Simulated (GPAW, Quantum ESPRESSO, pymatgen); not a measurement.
# How much do settings move the PBEsol cell of ZrV2?, part 2 of 2

The experiment: a structure determination of ZrV2 (Physics of Metals and Metallography 46 52 1978; from the Crystallography Open Database) gives coordinates of symmetry Fd-3m and, in the standard setting, a = 7.4300 Å; the temperature isn't stated. Of 3 other database entries left by a screen for date, conditions and known doubts (one for each paper, copies merged, outliers from papers on other subjects dropped), 3 agree within 0.3 % on the edges; their volumes differ by -0.4 to +0.8 %. The edges are given to two decimals, so volume errors under about 0.2 % aren't resolved. The runs start from another database entry of the same phase, one of these (a = 7.4500 Å). The calculations give a static lattice, without the thermal and zero-point expansion that the measured cell holds, so a cell somewhat smaller than measured can be the better one. Before PBEsol is judged against this, how far do numerical settings move its result?

Plane-wave DFT relaxations.

So far. Step 3 (PBEsol, k-mesh 4×4×4): PBEsol, k-mesh 4×4×4: volume error -6.7 %, against -6.9 % for PBEsol; the edges move by 0.06 % at most. Step 4 (PBEsol, cutoff 735 eV): PBEsol, cutoff 735 eV: volume error -6.9 %, against -6.9 % for PBEsol; the edges move by 0.00 % at most.

**5. PBEsol, cutoff 408 eV**

Level of this step: DFT, PBEsol, plane waves, GBRV 1.5 ultrasoft potentials, scalar-relativistic, ferromagnetic start, cell and ions relaxed at zero pressure, no thermal or zero-point expansion (Quantum ESPRESSO).

This run takes the base input with another plane-wave cutoff, for wavefunctions and density alike. Stress converges more slowly with the basis than energy does, so cells feel a low cutoff first.

pw.in

```
&control
  calculation = 'vc-relax'
  pseudo_dir = './'
  outdir = './tmp'
  disk_io = 'none'
  tstress = .true.
  tprnfor = .true.
  forc_conv_thr = 3.89e-04
  etot_conv_thr = 1.0e-4
  nstep = 60
/
&system
  ibrav = 0
  nat = 6
  ntyp = 2
  ecutwfc = 30
  ecutrho = 180
  occupations = 'smearing'
  smearing = 'fd'
  degauss = 0.00367
  nspin = 2
  starting_magnetization(2) = 0.40
/
&electrons
  conv_thr = 3.0e-08
  mixing_beta = 0.4
  electron_maxstep = 120
/
&ions
/
&cell
  press_conv_thr = 0.15
/
ATOMIC_SPECIES
  Zr 91.224 zr_pbesol_v1.uspp.F.UPF
  V 50.941 v_pbesol_v1.4.uspp.F.UPF
CELL_PARAMETERS angstrom
  0.00000000 3.72500000 3.72500000
  3.72500000 0.00000000 3.72500000
  3.72500000 3.72500000 0.00000000
ATOMIC_POSITIONS crystal
  Zr 0.00000000 0.00000000 0.00000000
  Zr 0.25000000 0.25000000 0.25000000
  V 0.62500000 0.62500000 0.62500000
  V 0.12500000 0.62500000 0.62500000
  V 0.62500000 0.62500000 0.12500000
  V 0.62500000 0.12500000 0.62500000
K_POINTS automatic
  8 8 8 0 0 0
```

Launch:

```
$ OMP_NUM_THREADS=1 mpirun -n 8 pw.x -nk 8 -in pw.in > pw.x.log
```

The log of the run:

```text
[banner, memory and clock lines left out]
Program PWSCF v.7.5 starts

          URL

     Message from routine setup:
     using ibrav=0 with symmetry is DISCOURAGED, use correct ibrav instead

     G-vector sticks info

     bravais-lattice index     =            0
     lattice parameter (alat)  =       9.9550  a.u.
     unit-cell volume          =     697.5983 (a.u.)^3
     number of atoms/cell      =            6
[...]
Computing stress (Cartesian axis) and pressure

     negative rho (up, down):  6.569E-02 6.569E-02
          total   stress  (Ry/bohr**3)                   (kbar)     P=      -45.70
[...]
-0.00000000  -0.00031065   0.00000000           -0.00      -45.70        0.00
   0.00000000   0.00000000  -0.00031065            0.00        0.00      -45.70

     Message from routine punch:
     Nothing written, as per user request (disk_io='none')

     [... timings left out ...]
[key lines of the parts left out:]
!    total energy              =    -778.13990242 Ry
total magnetization       =    -0.00 Bohr mag/cell
the Fermi energy is    16.2994 ev
convergence has been achieved in  18 iterations
```

It took 1.8 min on 8 MPI ranks of Arm Neoverse V2, shared host; peak memory 0.83 GiB; 15 min of CPU time.

Conventional cell: a = 7.2087 Å (-2.98 %); volume 15.608 Å³ an atom; the starting moments died out.

PBEsol, cutoff 408 eV: volume error -8.7 %, against -6.9 % for PBEsol; the final pressure is -4.57 GPa.

The run started with spin, lost its moment and ended off zero pressure; the cause wasn't traced, so it is left out of the comparison.

**6. PBEsol, k-mesh 10×10×10**

This run takes the base input with another k-mesh, to see whether the cell has converged in Brillouin-zone sampling.

Edit pw.in of step 5 so:

```diff
@@ -15,4 +15,4 @@
   ntyp = 2
-  ecutwfc = 30
-  ecutrho = 180
+  ecutwfc = 40
+  ecutrho = 240
   occupations = 'smearing'
@@ -48,2 +48,2 @@
 K_POINTS automatic
-  8 8 8 0 0 0
+  10 10 10 0 0 0
```

The log of the run:

```text
[banner, memory and clock lines left out]
Program PWSCF v.7.5 starts

          URL

     Message from routine setup:
     using ibrav=0 with symmetry is DISCOURAGED, use correct ibrav instead

     G-vector sticks info

     bravais-lattice index     =            0
     lattice parameter (alat)  =       9.9550  a.u.
     unit-cell volume          =     697.5983 (a.u.)^3
     number of atoms/cell      =            6
[...]
Computing stress (Cartesian axis) and pressure

     negative rho (up, down):  6.498E-02 6.498E-02
          total   stress  (Ry/bohr**3)                   (kbar)     P=        0.01
[...]
-0.00000000   0.00000007   0.00000000           -0.00        0.01        0.00
   0.00000000   0.00000000   0.00000007            0.00        0.00        0.01

     Message from routine punch:
     Nothing written, as per user request (disk_io='none')

     [... timings left out ...]
[key lines of the parts left out:]
!    total energy              =    -778.17450597 Ry
total magnetization       =    -0.00 Bohr mag/cell
the Fermi energy is    15.9335 ev
convergence has been achieved in  17 iterations
```

It took 4.6 min on 8 MPI ranks; peak memory 1.1 GiB.

Conventional cell: a = 7.2551 Å (-2.35 %); volume 15.912 Å³ an atom; the starting moments died out.

PBEsol, k-mesh 10×10×10: volume error -6.9 %, against -6.9 % for PBEsol; the edges move by 0.01 % at most.

**7. All runs together**

```
                    run  Δa (%)  ΔV (%)  wall time
                 PBEsol   -2.34    -6.9    3.8 min
   PBEsol, k-mesh 4×4×4   -2.28    -6.7       71 s
  PBEsol, cutoff 735 eV   -2.34    -6.9    4.3 min
PBEsol, k-mesh 10×10×10   -2.35    -6.9    4.6 min
```

Quantum ESPRESSO times are on 8 MPI ranks of Arm Neoverse V2, shared host.

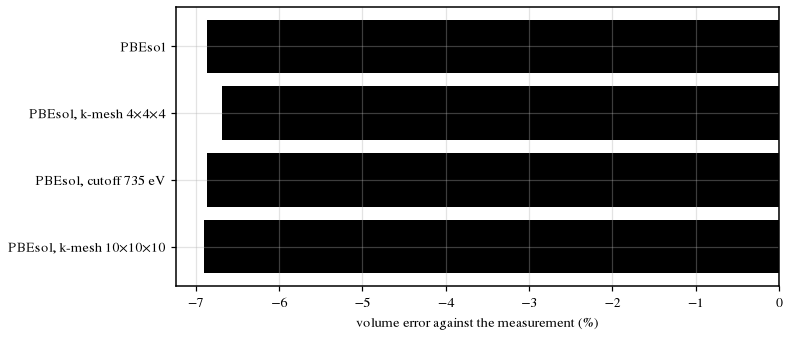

Volume error of each run; bars to the left are cells smaller than measured.

**8. Results**

```json
{"measured volume": "17.091 Å³ an atom", "PBEsol, base settings": "15.917 Å³ an atom (-6.9 %)", "range over the runs of the table": "-6.9 to -6.7 %"}
```

In words: Among the runs of the table, settings move the PBEsol volume by 0.2 points at most (PBEsol, k-mesh 4×4×4) and single edges by 0.06 %, against a volume error of -6.9 % in the base run. A denser mesh and a higher cutoff move no edge by more than 0.02 %. Thermal and zero-point motion add to the measured volume, from a few tenths of a percent in stiff or open networks to a few percent in soft salts, soft metals and crystals of the lightest elements. A static lattice lacks it, so the fair target lies below the measured volume, by an amount that wasn't calculated. The other entries differ from the reference by up to 0.8 % in volume. The series held 11 more runs that this account leaves out, of which 1 used unsound settings on purpose and 1 other didn't finish. Their results may lie outside the ranges given here.

[Logs are printed without paths, hosts, clocks, repeated set-up lines and the standing remarks that a program may print on its own settings, such as how far it seeks lower states.]

[Hosts, paths, dates, database ids (printed as entryN), source tags and the programs' standing remarks are cut or masked in the printed files.]

[Quantum ESPRESSO's closing line is left out.]
